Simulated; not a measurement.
# V_N (+1) in a 72-atom cell of AlN (P6_3mc), part 2 of 2

One charge state (+1) of a vacancy in AlN (P6_3mc), run in a cell of 72 host atoms with 1 N taken out.

Plane-wave PAW DFT, r2SCAN; relaxation and single points of a defect supercell at fixed charge in a uniform background.

So far: Set-up; Geometry, r2SCAN.

### 3. Single point

Level of this step: plane-wave PAW DFT, r2SCAN; single point of a charged defect supercell on the structure relaxed with r2SCAN; PAW set soft_1.

Defect states can disperse in a cell of this size, so the energy is taken again at a 2×2×2 shifted mesh, on the relaxed structure. This run also reports how far each state near the gap is spread.

The sampling is now a 2×2×2 shifted mesh.

Input file qp1.point/input.yaml:

```yaml
crystal:
  checkpoint: "../qp1.relax.run"
  host: checkpoint
total_charge: 1
basis:
  ecutwfc: 500
  xc_grid: 2
hamiltonian:
  xc: r2scan
  pseudopotentials: { kind: paw, paw: { folder: soft_1 } }
kpoints:
  mp_grid: { grid: [2, 2, 2], shift: [0.5, 0.5, 0.5] }
scf:
  occupations: { method: fermi_dirac, width: 0.01 }
  max_iter: 80
output:
  forces: true
  eigenvalues: true
  charged_corrections:
    epsilon: [4.49, 4.49, 4.72]
    static_epsilon: [8.15, 8.15, 9.65]
    defect_position: [0.555556, 0.444444, 0.440398]
  eigenstates: { localisation: true }
  populations: true
  band_densities: [{ bands: [v1, v1] }, { bands: [c1, c1] }]
  write_density: true
  write_potential: true
  volumetric_format: npy
checkpoint:
  read: "../qp1.relax.run"
  write: "../qp1.point.run"
  compress: false
  write_wavefunctions: false
  write_every: 100000
```

Run with:

```bash
> dft run input.yaml --threads 4 --pin off --max-ram 7536MiB --backend cpu --events-out ev --progress --plain --runs-dir out
```

Numbers of over 12 decimals in the logs are rounded to 6 here.

Log:

```text
[...]
crystal.checkpoint: the structure is that of <dir>, a `relax` run, at its step 5: its result, under r2scan at a charge of 1 e; 71 atoms read, 0 with a starting moment; crystal.structure_sha256 for this input is
[...]
Crystal: 71 atoms, lattice volume = 783.115 Å³
Basis set: ecut = 500 eV, 19945 PW (Γ), exchange–correlation on 144×144×150 points (8 copies of the dense FFT grid, shifted against one another)
Bands: 212, of which v1, the nominal top of the filled ones, is band 141 counted from 1 (140 counted from 0)
Symmetry: 1 space group operations
[...]
k-points: 4 of 8 (time reversal used)
[...]
SCF iter   6: F=-33043.429695 eV  HF=-33043.429695 eV  |F-HF|=6.89e-9  |Δ(HF+E_count)|=   1.86e-7  Δρ=3.45e-6  dr2=9.10e-8  dr2_τ=7.69e-9  ethr=3.55e-11  ⟨swp⟩=10.5  Hψ=5547  notcnv=0
SCF 1 converged in 6 iterations: F = -33043.429695 eV  dr2 = 9.10e-8
[...]
SCF converged after 6 iterations
Free energy (F): -33043.429695 eV
[...]
Internal energy: -33043.429695 eV  (E = F + TS)
E sigma→0 (E₀):  -33043.429695 eV
Fermi energy:    8.843439 eV
[...]
--- Forces (eV/Å), atoms counted from 1 ---
  atom   1  Al     0.02228931     0.00282964    -0.04434341
  atom   2  Al    -0.03766509     0.04209115    -0.00557529
  [... 23 atoms left out ...]
  atom  26  Al     0.03010959     0.00423450     0.03099906
  [... 1 atom left out ...]
  atom  28  N     -0.02605502     0.00768231    -0.01004230
  [... 3 atoms left out ...]
  atom  32  N     -0.02678755     0.00995022     0.03928273
  atom  33  Al     0.02730723    -0.00543027    -0.02878399
  atom  34  Al    -0.02233721     0.01841361    -0.00991403
  atom  35  N     -0.02706491     0.01738064     0.02197061
  [... 3 atoms left out ...]
  atom  39  N     -0.02978113     0.01594859     0.01096907
  [... 17 atoms left out ...]
  atom  57  Al     0.00937463    -0.02715838     0.02498824
  [... 1 atom left out ...]
  atom  59  N     -0.03258025     0.00588510    -0.01324434
  [... 3 atoms left out ...]
  atom  63  N     -0.02766566     0.01574004     0.02947853
  [... 8 atoms left out ...]
  max |Σ_I F_I| component: 4.38e-3 eV/Å
[...]
F Makov-Payne    = n/a  (the rows are of the electrons' constant alone; dft place-levels tells what screens the charge)
[...]
--- Band table (eV) ---
[...]
[... further k-points left out ...]
--- Löwdin populations: 71 sites ---
  site symbol       q [e]
     0     Al      1.8702
     1     Al      1.8708
  [... 23 atoms left out ...]
    25     Al      2.0527
  [... 1 atom left out ...]
    27      N      6.0391
  [... 3 atoms left out ...]
    31      N      6.0367
    32     Al      2.0211
    33     Al      2.0569
    34      N      6.0396
  [... 3 atoms left out ...]
    38      N      6.0368
  [... 17 atoms left out ...]
    56     Al      2.0525
  [... 1 atom left out ...]
    58      N      6.0390
  [... 3 atoms left out ...]
    62      N      6.0367
  [... 8 atoms left out ...]
  spilling = 0.008338 (of n_electrons = 282.000000)
--- Band densities, each state counted as filled ---
  window                                       electrons  max residual (eV)  cut levels
  bands: [v1, v1]                               2.000000            6.6e-10           0
  bands: [c1, c1]                               2.000000             1.6e-4           0
```

Elapsed: 78 s, on 4 threads of Arm Neoverse V1, shared host; peak memory 4 GiB.

In the SCF lines HF is the Harris–Foulkes energy and dr2 the Hartree energy of the density residual, in eV; the loop may stop once dr2 is under the threshold and the program's other checks hold. Hψ counts applications of the Hamiltonian.

Under r2SCAN at a 2×2×2 shifted mesh the largest force component on this structure is 0.07 eV/Å.

From eigenstates.tsv, first k-point; energies on the run's zero. The participation number counts the atoms that a state is spread over, of 71; bands count from 0.

```
spin  band  energy (eV)  occupation  participation  largest share on  share
both   135        5.788        2.00           37.5               N62   0.06
both   136        5.894        2.00           41.1               N38   0.06
both   137        5.965        2.00           38.2               N23   0.05
both   138        6.019        2.00           37.3               N23   0.05
both   139        6.108        2.00           39.2               N54   0.04
both   140        7.001        2.00           12.5              Al34   0.14
both   141       10.686        0.00           10.4              Al57   0.20
both   142       10.876        0.00           11.3              Al33   0.24
both   143       10.916        0.00           10.1              Al34   0.22
both   144       12.119        0.00           63.2              Al10   0.03
both   145       12.211        0.00           68.1              Al48   0.02
```

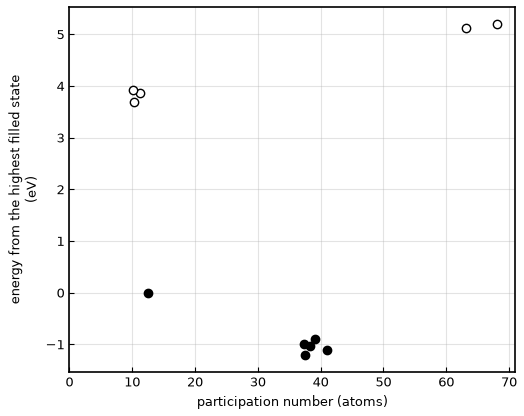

States next to the filling edge at the first k-point: energy against spread. Filled marks are occupied, open marks empty.

Under r2SCAN at the first k-point of a 2×2×2 shifted mesh, the highest filled state is spread over 13 of 71 atoms, and the lowest empty one, 3.68 eV above it, is spread over 10 of 71 atoms.

Valence electrons by atom (Löwdin), nearest atoms first, with the excess over far atoms of the same element, which can also hold differences between inequivalent host sites (the log counts sites from 0):

| atom | distance from the centre (Å) | electrons | excess |
| --- | --- | --- | --- |
| Al57 | 1.99 | 2.053 | 0.178 |
| Al26 | 1.99 | 2.053 | 0.178 |
| Al34 | 2.00 | 2.057 | 0.182 |
| Al33 | 2.05 | 2.021 | 0.146 |
| N59 | 3.10 | 6.039 | -0.006 |
| N28 | 3.11 | 6.039 | -0.006 |
| N63 | 3.11 | 6.037 | -0.008 |
| N32 | 3.11 | 6.037 | -0.008 |

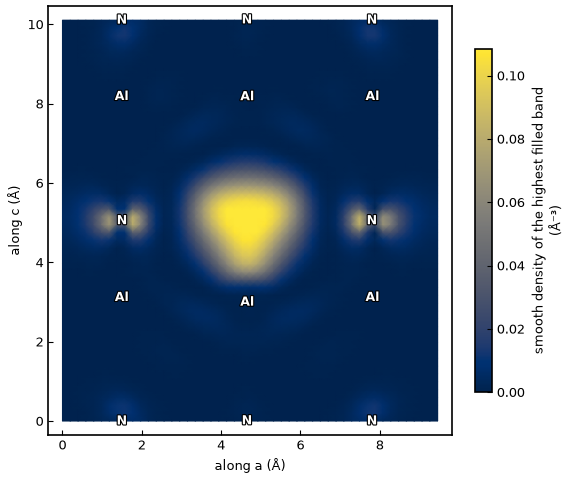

Smooth density of the highest filled band in the ac plane at fractional y = 0.444, through the centre, with atoms of Al and N within 0.45 Å of it.

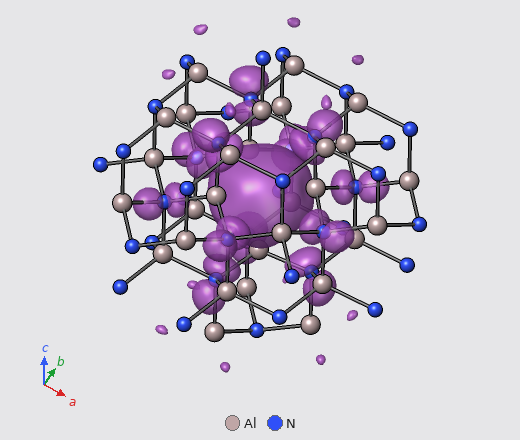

Surface of smooth density of the highest filled band = 0.011 Å⁻³, which holds about 70 % of the integral of its size. Atoms within 5.5 Å of the centre are drawn.

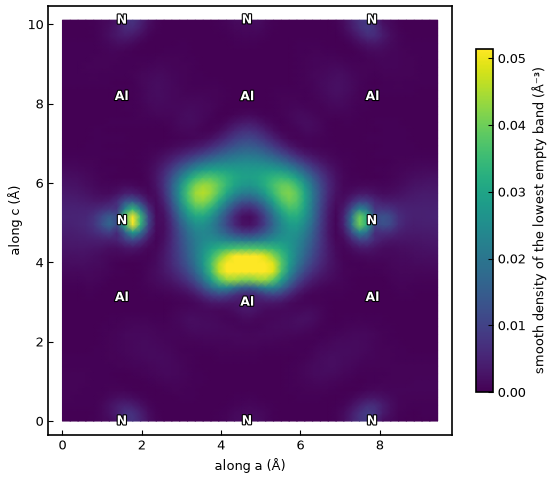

Smooth density of the lowest empty band in the ac plane at fractional y = 0.444, through the centre, with atoms of Al and N within 0.45 Å of it.

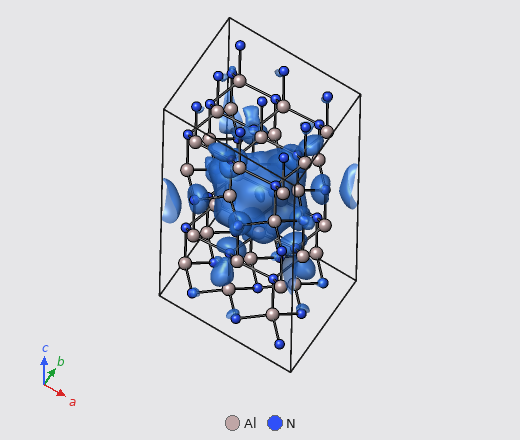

Surface of smooth density of the lowest empty band = 0.0065 Å⁻³, which holds about 70 % of the integral of its size.

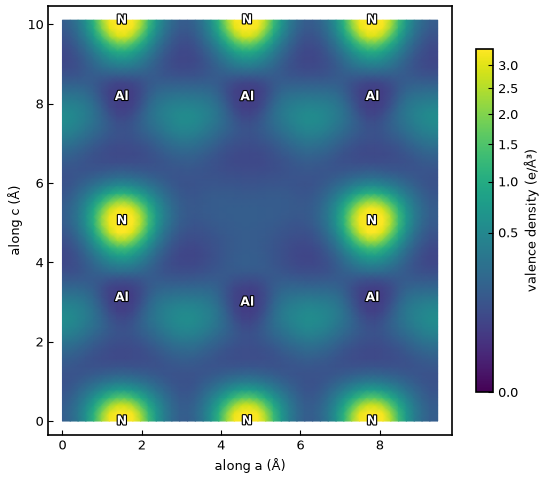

Valence density in the ac plane at fractional y = 0.444, through the centre, with atoms of Al and N within 0.45 Å of it. It is the smooth field of the valence electrons, not physical close to the nuclei. The colour scale is stretched toward low values.

### 4. What came out

| Item | Value |
| --- | --- |
| charge | +1 |
| total moment | none, the run has no spin polarisation |
| energy gained in the first finished relaxation of this state as set up | 1.92 eV, from the randomly displaced start |
| largest displacement from the ideal sites | 0.12 Å |
| atoms nearest to the centre | Al 1.99, Al 1.99, Al 2.00, Al 2.05, N 3.10, N 3.11, N 3.11, N 3.11, N 3.11, N 3.11, Al 3.13, N 3.14, N 3.15, N 3.15 Å |
| correction by place-levels, image charge and alignment (r2SCAN) | 0.14 eV |
| highest filled state at the first k-point | spread over 13 of 71 atoms |
| lowest empty state at the first k-point | 3.68 eV above it, spread over 10 of 71 atoms |

What this shows: At charge +1 the cell relaxes by 1.92 eV from its start (a figure that depends in part on that start) in its first finished relaxation; after the last one (r2SCAN) atoms stand up to 0.12 Å from the ideal sites; at the first k-point the highest filled state is spread over 13 of 71 atoms and the lowest empty one lies 3.68 eV above it. place-levels (r2SCAN) holds charge +1 at 0 μB, and puts (+2/+1) at 0.58 eV and (+1/0) at 3.59 eV above the valence top, with a gap of 4.48 eV. The energy fell by 1.923 eV from the randomly displaced start; against the sites as typed, Al33 ends farthest off, by 0.12 Å, once the mean shift is taken out. Against a neutral run at the same places, place-levels reads the difference in charge as narrow (1.37 Å where it is widest against the cell, wide from 1.42 Å); the carrier so read can be that of either run. Keep in mind: r2SCAN makes the gap too small and tends to spread out bound carriers.

[Logs are printed without paths, hosts, clocks, repeated set-up lines and the standing remarks that a program may print on its own settings, such as how far it seeks lower states.]

[Hosts, paths, dates, database ids (printed as entryN), source tags and the programs' standing remarks are cut or masked in the printed files.]

[A defect's name tells the site on which it was built; relaxed atoms can leave that site.]

[For some hosts the program warned that the k-mesh of the response run may be too coarse for force constants and the static dielectric constant; such warnings are not shown here.]
